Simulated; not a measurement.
# Run report: CuSe, geometry relaxation (part 1 of 2)

The run: geometry relaxation of CuSe (Cccm, 4 atoms in the cell). Method and program: DFT r2SCAN+U, scalar-relativistic, plane waves, PAW, Ueff = 4 eV on Cu d, no spin polarisation.

The structure was made by swapping elements on the sites of another compound; it need not be a known phase. It belongs to a series of runs on one base structure; here: O -> Se on all its sites, cell and atoms relaxed.

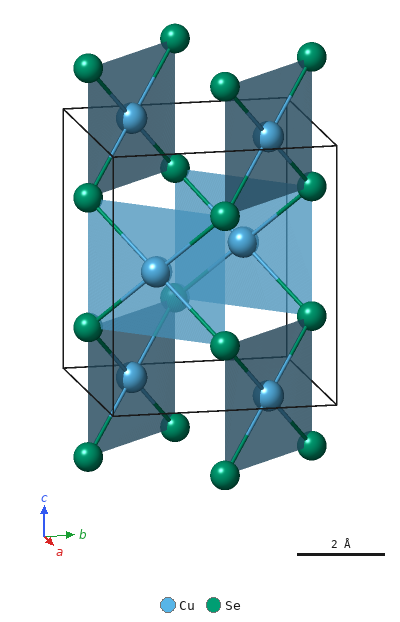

The starting structure (polyhedral view of the cell 2 times as large as that of the calculation, set on its symmetry axes, seen slightly off an axis; polyhedra are completed across the faces of the cell). An atom can appear more than once, as a periodic image.

## Input file
```yaml
crystal:
  lattice:
    - [2.5931720051, -2.6625730517, 0.0]
    - [2.5931720051, 2.6625730517, 0.0]
    - [0.0, 0.0, 6.1704656606]
  atoms:
    - { symbol: Cu, position: [0.0, 0.5, 0.0] }
    - { symbol: Cu, position: [0.5, 0.0, 0.5] }
    - { symbol: Se, position: [0.5, 0.5, 0.25] }
    - { symbol: Se, position: [0.5, 0.5, 0.75] }
basis:
  ecutwfc: 500
kpoints:
  mp_grid: { grid: [12, 12, 8] }
hamiltonian:
  xc: r2scan
  hubbard: { sites: [{ species: Cu, l: d, u_eff: 4.0 }] }
scf:
  occupations: { method: gaussian, width: 0.1 }
output:
  forces: true
  stress: true
  eigenvalues: true
  write_density: true
  write_potential: true
  elf: true
  volumetric_format: npy
relax:
  adjacent_minimum: "off"
  f_tol: 0.01
  max_steps: 60
  cell: { stress_tol: 0.1 }
```

Launch command:
```bash
dft run input.yaml --threads 1 --pin off --max-ram 2560MiB --backend cpu --events-out ev --progress --plain --runs-dir out
```

## Log
```
Cu: projections on atomic orbitals take those of the free atom [Ne] 3s2 3p6 3d10 4s1, of charge +0.00 (hamiltonian.pseudopotentials.projection_atoms); the dataset's partial waves leave at most 2.0e-6 of an orbital's norm unspanned inside its sphere
Se: projections on atomic orbitals take those of the free atom [Ar] 3d10 4s2 4p4, of charge +0.00 (hamiltonian.pseudopotentials.projection_atoms); the dataset's partial waves leave at most 2.3e-6 of an orbital's norm unspanned inside its sphere
Engine: dft, x86_64-unknown-linux-gnu
Pseudopotentials: kind: paw
Pseudopotential: Cu, paw, valence charge 19, recommended cutoff 500 eV (meta_gga), Cu.paw
Pseudopotential: Se, paw, valence charge 16, recommended cutoff 500 eV (meta_gga), Se.paw
Functional definition: r2SCAN
  parameter k0 = 0.174
  parameter k1 = 0.065
  parameter a1 = 4.9479
  exchange = r2scan_x(k0 = k0, k1 = k1, a1 = a1)
  correlation = r2scan_c
Crystal: 4 atoms, lattice volume = 85.208 Å³
Basis set: ecut = 500 eV, 2155 PW (Γ), exchange–correlation on 120×120×192 points (64 copies of the dense FFT grid, shifted against one another)
Bands: 42, of which v1, the nominal top of the filled ones, is band 35 counted from 1 (34 counted from 0)
Symmetry: 8 space group operations
Space group: Cccm (ITA 66), of the structure as read, at distance tolerance 4.4e-5 Å
k-points: 215 of 1152
Non-local potential: Cu, projectors of the file, l = 0: 3, l = 1: 2, l = 2: 3, l = 3: 1
Non-local potential: Se, projectors of the file, l = 0: 2, l = 1: 2, l = 2: 3, l = 3: 1
PAW form: soft (Blöchl's): semilocal exchange-correlation on the pseudo side does not see the compensation charge
PAW frozen core: Cu, regenerated for the run's functional (the file was generated under x = pbe(κ = 0.804, μ = 0.2195149727645171), c = pbe(β = 0.06672455060314922))
PAW frozen core: Se, regenerated for the run's functional (the file was generated under x = pbe(κ = 0.804, μ = 0.2195149727645171), c = pbe(β = 0.06672455060314922))
PAW one-centre angular grid: Cu, 590 points (default); XC on 160 Gauss nodes
PAW one-centre angular grid: Se, 590 points (default); XC on 160 Gauss nodes
Initial density: superposition of atomic densities (chi_scale 0.1, normalization cell, long waves of neutral atoms under a Hubbard term (reshape's long-wave potential 0.00 eV rms, cloud 2.52 Å wide))
Initial wavefunctions: pseudopotential atomic-orbital guess
Functional: x = r2scan, c = r2scan; τ floored in thin density (d = 2e-4 eV/Å³)
SCF iter   1: F=—  HF=-24218.750034 eV  |F-HF|=—  |Δ(HF+E_count)|=         —  Δρ=6.24e-2  dr2=2.90e0  dr2_τ=6.03e-3  ethr=3.10e-3  ⟨swp⟩=5.5  Hψ=30479  notcnv=0  defer=41
preconditioner: auto → LDOS  [metal: Δε(μ)=0.032 eV  Ē_g=11.240 eV  σ=0.100 eV  W_gap=0.18  n_scr=28 (ndim 8)  ℏωp=23.5 eV  f_vac=0.143  D(μ)=0.98/eV (n_scr^D=2)  β→1.0]
SCF iter   2: F=—  HF=-24224.516822 eV  |F-HF|=—  |Δ(HF+E_count)|=    5.77e0  Δρ=2.57e-1  dr2=3.71e1  dr2_τ=1.78e-1  ethr=3.10e-3  ⟨swp⟩=3.7  Hψ=22095  notcnv=0  defer=490  recentre
SCF iter   3: F=—  HF=-24218.415460 eV  |F-HF|=—  |Δ(HF+E_count)|=    6.10e0  Δρ=3.32e-2  dr2=8.90e-1  dr2_τ=8.52e-3  ethr=3.10e-3  ⟨swp⟩=3.1  Hψ=22606  notcnv=0  defer=405
SCF iter   4: F=—  HF=-24218.255052 eV  |F-HF|=—  |Δ(HF+E_count)|=   1.60e-1  Δρ=1.06e-2  dr2=6.62e-2  dr2_τ=8.24e-4  ethr=1.27e-3  ⟨swp⟩=2.0  Hψ=13757  notcnv=0  defer=487
SCF iter   5: F=—  HF=-24218.243801 eV  |F-HF|=—  |Δ(HF+E_count)|=   1.13e-2  Δρ=4.49e-3  dr2=1.31e-2  dr2_τ=1.03e-4  ethr=9.46e-5  ⟨swp⟩=2.0  Hψ=14404  notcnv=0  defer=480
SCF iter   6: F=—  HF=-24218.241431 eV  |F-HF|=—  |Δ(HF+E_count)|=   2.37e-3  Δρ=1.03e-3  dr2=5.06e-4  dr2_τ=8.43e-6  ethr=1.87e-5  ⟨swp⟩=2.0  Hψ=11536  notcnv=0  defer=480
SCF iter   7: F=—  HF=-24218.241469 eV  |F-HF|=—  |Δ(HF+E_count)|=   3.72e-5  Δρ=7.90e-4  dr2=3.52e-4  dr2_τ=2.13e-6  ethr=7.23e-7  ⟨swp⟩=2.0  Hψ=14290  notcnv=0  defer=480
SCF iter   8: F=—  HF=-24218.241423 eV  |F-HF|=—  |Δ(HF+E_count)|=   4.60e-5  Δρ=4.02e-4  dr2=9.78e-5  dr2_τ=4.33e-7  ethr=5.02e-7  ⟨swp⟩=1.0  Hψ=8550  notcnv=0  defer=480
SCF iter   9: F=—  HF=-24218.241406 eV  |F-HF|=—  |Δ(HF+E_count)|=   1.60e-5  Δρ=1.03e-4  dr2=7.09e-6  dr2_τ=5.88e-8  ethr=1.40e-7  ⟨swp⟩=2.0  Hψ=10283  notcnv=0  defer=480
SCF iter  10: F=—  HF=-24218.241406 eV  |F-HF|=—  |Δ(HF+E_count)|=   9.21e-7  Δρ=1.39e-5  dr2=1.20e-7  dr2_τ=5.62e-10  ethr=1.01e-8  ⟨swp⟩=2.0  Hψ=11418  notcnv=0  defer=480
SCF iter  11: F=-24218.241406 eV  HF=-24218.241406 eV  |F-HF|=8.26e-10  |Δ(HF+E_count)|=   1.00e-8  Δρ=1.49e-6  dr2=1.01e-9  dr2_τ=1.50e-11  ethr=1.43e-10  ⟨swp⟩=12.4  Hψ=60658  notcnv=0
SCF 1 converged in 11 iterations: F = -24218.241406 eV  dr2 = 1.01e-9
  greatest PAW one-centre occupation: 1.000 electrons in one spin orbital (limit 2), on the Cu atom at site 1 (counted from 0), in its partial waves of l = 0
relax step   1: F+E_penalty+E_count = -24218.24140555 eV  Δ(F+E_penalty+E_count) = +0.000e0 eV  max|allowed force component| = 0.000e0 eV/Å  Δτ_max = 0.0000 Å  P = +0.016 GPa  Ω = 85.208 Å³  (11 SCF iters, dr2 threshold 1.00e-7 eV, accepted)
Crystal: 4 atoms, lattice volume = 84.943 Å³
Basis set: ecut = 500 eV, 2159 PW (Γ), exchange–correlation on 120×120×192 points (64 copies of the dense FFT grid, shifted against one another)
Initial density: handed on by an earlier stage of this run
Initial wavefunctions: those handed on with the density
iter 1 solved again at ethr=1.44e-6 eV; its pass at ethr=3.10e-3 eV (dr2=1.01e-3 eV) is discarded
SCF iter   1: F=—  HF=-24218.240152 eV  |F-HF|=—  |Δ(HF+E_count)|=         —  Δρ=1.32e-3  dr2=9.94e-4  dr2_τ=3.94e-3  ethr=1.44e-6  ⟨swp⟩=2.1  Hψ=44688  notcnv=0
preconditioner: auto → LDOS  [metal: Δε(μ)=0.013 eV  Ē_g=10.495 eV  σ=0.100 eV  W_gap=0.07  n_scr=36 (ndim 8)  ℏωp=23.5 eV  f_vac=0.180  D(μ)=1.17/eV (n_scr^D=2)  β→1.0]
SCF iter   2: F=—  HF=-24218.246149 eV  |F-HF|=—  |Δ(HF+E_count)|=   6.00e-3  Δρ=2.72e-3  dr2=3.66e-3  dr2_τ=2.07e-5  ethr=1.42e-6  ⟨swp⟩=2.0  Hψ=16589  notcnv=0  recentre
SCF iter   3: F=—  HF=-24218.245299 eV  |F-HF|=—  |Δ(HF+E_count)|=   8.50e-4  Δρ=8.71e-4  dr2=4.13e-4  dr2_τ=3.68e-6  ethr=1.42e-6  ⟨swp⟩=2.0  Hψ=16569  notcnv=0
SCF iter   4: F=—  HF=-24218.245245 eV  |F-HF|=—  |Δ(HF+E_count)|=   5.40e-5  Δρ=1.74e-4  dr2=1.59e-5  dr2_τ=5.24e-7  ethr=5.90e-7  ⟨swp⟩=2.0  Hψ=12146  notcnv=0
SCF iter   5: F=—  HF=-24218.245244 eV  |F-HF|=—  |Δ(HF+E_count)|=   9.97e-7  Δρ=4.64e-5  dr2=9.65e-7  dr2_τ=2.07e-8  ethr=2.27e-8  ⟨swp⟩=2.0  Hψ=12689  notcnv=0
SCF iter   6: F=-24218.245244 eV  HF=-24218.245244 eV  |F-HF|=5.43e-8  |Δ(HF+E_count)|=   3.27e-7  Δρ=8.72e-6  dr2=3.65e-8  dr2_τ=3.31e-9  ethr=5.71e-10  ⟨swp⟩=9.4  Hψ=74602  notcnv=0
SCF 2 converged in 6 iterations: F = -24218.245244 eV  dr2 = 3.65e-8
  Residual-converged pass: ⟨swp⟩=1.0  Hψ=9891  notcnv=0  max |occ|·‖R‖ = 7.1e-9 eV (tolerance 1.0e-8 eV)  dr2=3.65e-8  dr2_τ=3.31e-9  dr2_onsite=8.99e-8  max |Δocc| = 5.2e-13
relax step   2: F+E_penalty+E_count = -24218.24524416 eV  Δ(F+E_penalty+E_count) = -3.839e-3 eV  max|allowed force component| = 1.735e-18 eV/Å  Δτ_max = 0.0000 Å  P = -0.072 GPa  Ω = 84.943 Å³  energy of the carried Pulay correction = +6.427e-5 eV  (6 SCF iters, dr2 threshold 4.00e-7 eV, accepted)
Crystal: 4 atoms, lattice volume = 84.683 Å³
Basis set: ecut = 500 eV, 2151 PW (Γ), exchange–correlation on 120×120×192 points (64 copies of the dense FFT grid, shifted against one another)
iter 1 solved again at ethr=6.33e-7 eV; its pass at ethr=3.10e-3 eV (dr2=4.43e-4 eV) is discarded
SCF iter   1: F=—  HF=-24218.243957 eV  |F-HF|=—  |Δ(HF+E_count)|=         —  Δρ=7.85e-4  dr2=3.32e-4  dr2_τ=1.41e-3  ethr=6.33e-7  ⟨swp⟩=2.2  Hψ=38350  notcnv=0
preconditioner: auto → LDOS  [metal: Δε(μ)=0.012 eV  Ē_g=10.509 eV  σ=0.100 eV  W_gap=0.07  n_scr=32 (ndim 8)  ℏωp=23.5 eV  f_vac=0.178  D(μ)=1.11/eV (n_scr^D=2)  β→1.0]
SCF iter   2: F=—  HF=-24218.246186 eV  |F-HF|=—  |Δ(HF+E_count)|=   2.23e-3  Δρ=1.66e-3  dr2=1.33e-3  dr2_τ=6.80e-6  ethr=4.75e-7  ⟨swp⟩=2.0  Hψ=16589  notcnv=0  recentre
SCF iter   3: F=—  HF=-24218.245867 eV  |F-HF|=—  |Δ(HF+E_count)|=   3.18e-4  Δρ=4.67e-4  dr2=1.21e-4  dr2_τ=1.34e-6  ethr=4.75e-7  ⟨swp⟩=2.0  Hψ=16576  notcnv=0
SCF iter   4: F=—  HF=-24218.245853 eV  |F-HF|=—  |Δ(HF+E_count)|=   1.39e-5  Δρ=1.05e-4  dr2=5.80e-6  dr2_τ=2.23e-7  ethr=1.72e-7  ⟨swp⟩=2.0  Hψ=12125  notcnv=0
SCF iter   5: F=—  HF=-24218.245854 eV  |F-HF|=—  |Δ(HF+E_count)|=   7.42e-7  Δρ=2.62e-5  dr2=3.36e-7  dr2_τ=7.09e-9  ethr=8.29e-9  ⟨swp⟩=2.0  Hψ=14812  notcnv=0
SCF iter   6: F=-24218.245854 eV  HF=-24218.245854 eV  |F-HF|=1.82e-8  |Δ(HF+E_count)|=   6.51e-8  Δρ=6.63e-6  dr2=2.63e-8  dr2_τ=1.31e-9  ethr=1.48e-10  ⟨swp⟩=9.0  Hψ=58983  notcnv=0
SCF 3 converged in 6 iterations: F = -24218.245854 eV  dr2 = 2.63e-8
relax step   3: F+E_penalty+E_count = -24218.24585420 eV  Δ(F+E_penalty+E_count) = -6.100e-4 eV  max|allowed force component| = 5.725e-17 eV/Å  Δτ_max = 0.0000 Å  P = -0.029 GPa  Ω = 84.683 Å³  energy of the carried Pulay correction = +1.285e-4 eV  (6 SCF iters, dr2 threshold 1.03e-7 eV, accepted)
Basis set: ecut = 500 eV, 2151 PW (Γ), exchange–correlation on 108×108×192 points (64 copies of the dense FFT grid, shifted against one another)
Initial wavefunctions: pseudopotential atomic-orbital guess (no wavefunctions were taken with the density)
iter 1 solved again at ethr=6.98e-8 eV; its pass at ethr=3.10e-3 eV (dr2=4.89e-5 eV) is discarded
SCF iter   1: F=—  HF=-24218.245727 eV  |F-HF|=—  |Δ(HF+E_count)|=         —  Δρ=9.68e-5  dr2=2.37e-7  dr2_τ=4.08e-7  ethr=6.98e-8  ⟨swp⟩=3.0  Hψ=52605  notcnv=0
preconditioner: auto → LDOS  [metal: Δε(μ)=0.009 eV  Ē_g=10.511 eV  σ=0.100 eV  W_gap=0.05  n_scr=32 (ndim 8)  ℏωp=23.5 eV  f_vac=0.177  D(μ)=1.11/eV (n_scr^D=2)  β→1.0]
SCF iter   2: F=—  HF=-24218.245766 eV  |F-HF|=—  |Δ(HF+E_count)|=   3.89e-5  Δρ=1.93e-5  dr2=2.05e-7  dr2_τ=1.84e-9  ethr=3.39e-10  ⟨swp⟩=2.0  Hψ=16581  notcnv=0
SCF iter   3: F=—  HF=-24218.245766 eV  |F-HF|=—  |Δ(HF+E_count)|=   1.04e-7  Δρ=3.69e-5  dr2=7.02e-7  dr2_τ=5.88e-9  ethr=2.94e-10  ⟨swp⟩=2.0  Hψ=16589  notcnv=0  recentre
SCF iter   4: F=—  HF=-24218.245766 eV  |F-HF|=—  |Δ(HF+E_count)|=   1.70e-7  Δρ=1.79e-6  dr2=4.49e-10  dr2_τ=5.56e-10  ethr=2.94e-10  ⟨swp⟩=2.0  Hψ=16568  notcnv=0
SCF iter   5: F=-24218.245766 eV  HF=-24218.245766 eV  |F-HF|=2.91e-10  |Δ(HF+E_count)|=   7.87e-9  Δρ=5.42e-7  dr2=8.62e-11  dr2_τ=2.11e-11  ethr=1.00e-12  ⟨swp⟩=6.1  Hψ=45071  notcnv=0
SCF 4 converged in 5 iterations: F = -24218.245766 eV  dr2 = 8.62e-11
relax step   4: F+E_penalty+E_count = -24218.24576579 eV  Δ(F+E_penalty+E_count) = +8.841e-5 eV  max|allowed force component| = 5.551e-17 eV/Å  Δτ_max = 0.0000 Å  P = -0.031 GPa  Ω = 84.683 Å³  stress off target by 6.05e-2 GPa  SCF on the basis re-selected at this cell (its energy is not comparable with the rows above)  (5 SCF iters)
```

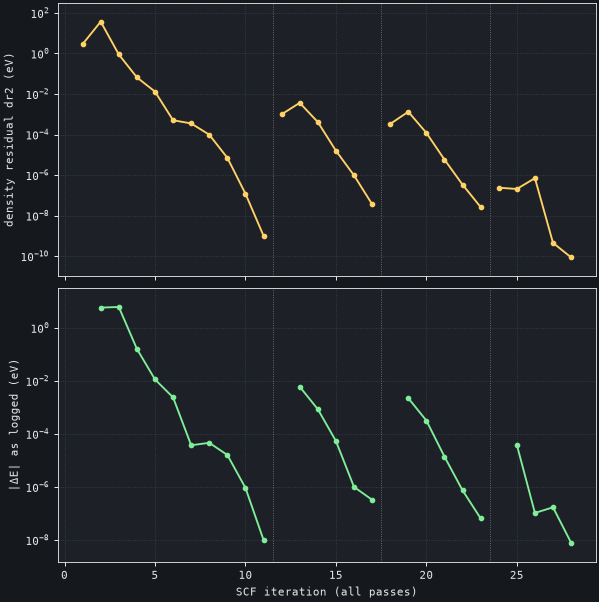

Convergence of the self-consistent field: density residual dr2 and size of the energy change against the SCF iteration. The dotted lines part the SCF passes of the relaxation: geometry steps, rejected trials and re-solves on a re-selected basis. The passes take 11, 6, 6 and 5 iterations.

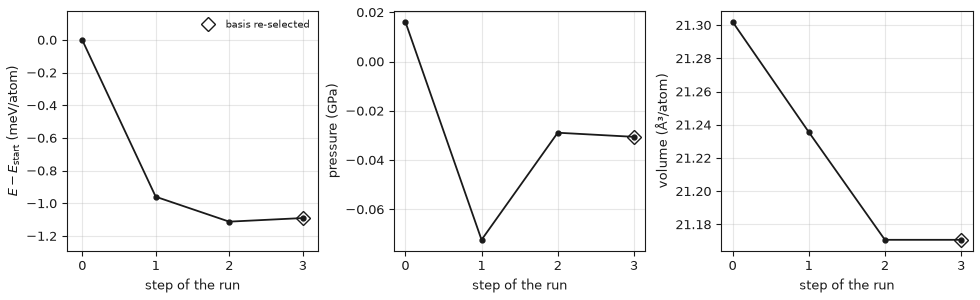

Progress of the relaxation, step by step (the first geometry is step 0 here and step 1 in the log).

The r2SCAN+U cell relaxation behind this (4 atoms in its input) took 3.3 min (wall time) on one thread of Intel Xeon 6975P-C (Granite Rapids), with a peak memory of 1.7 GiB. The host was shared, and the program was a development build.
